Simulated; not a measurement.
# ZnS: the dielectric function

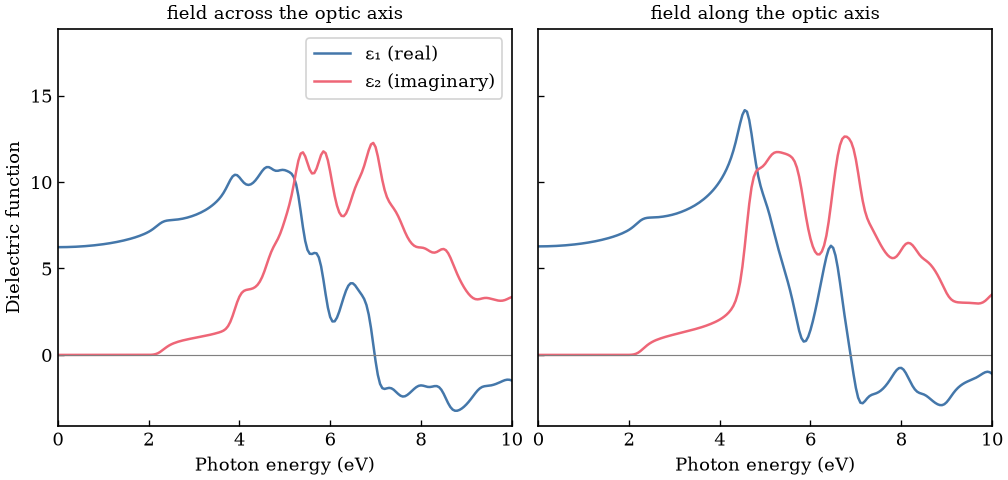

Wurtzite-2H (ZnS), space group P6₃mc (No. 186); a = 3.811 Å and c = 6.234 Å. The response was computed with PBE, for independent particles, on a mesh of 12 × 12 × 6 k-points, with Gaussian lines of 0.25 eV full width.

The curve of ε₁ starts from ε∞ = 6.23 with the field across the optic axis, which gives a refractive index of 2.50 for light well below the gap. ε₂ is largest at 7.0 eV (12.3) and almost as large at 5.4 eV, with a further clear peak at 5.9 eV. ε₁ turns negative at 7.0 eV. With the field along the optic axis, ε₁ starts from 6.28 (an index of 2.51). ε₂ is largest at 6.8 eV, where it reaches 12.6, with further clear peaks at 5.3 and 8.2 eV. ε₁ turns negative at 6.9 eV. The smallest vertical gap on the mesh is 2.25 eV.

Small bumps, above all near the onset, can be left over from the k-mesh. Excitons are missing, so measured absorption is stronger near its onset. Local fields are left out too. Since PBE tends to underestimate gaps, a measured spectrum probably starts at higher energy, and what the run absorbs below the true gap is an error of the functional.

Cost of the run (SCF and optical response, PBE, ZnS, 4 atoms, k-mesh 7×7×4, cutoff 420 eV, dense mesh 12×12×6): 30 s of wall time on 4 threads of Arm Neoverse V2, shared host.
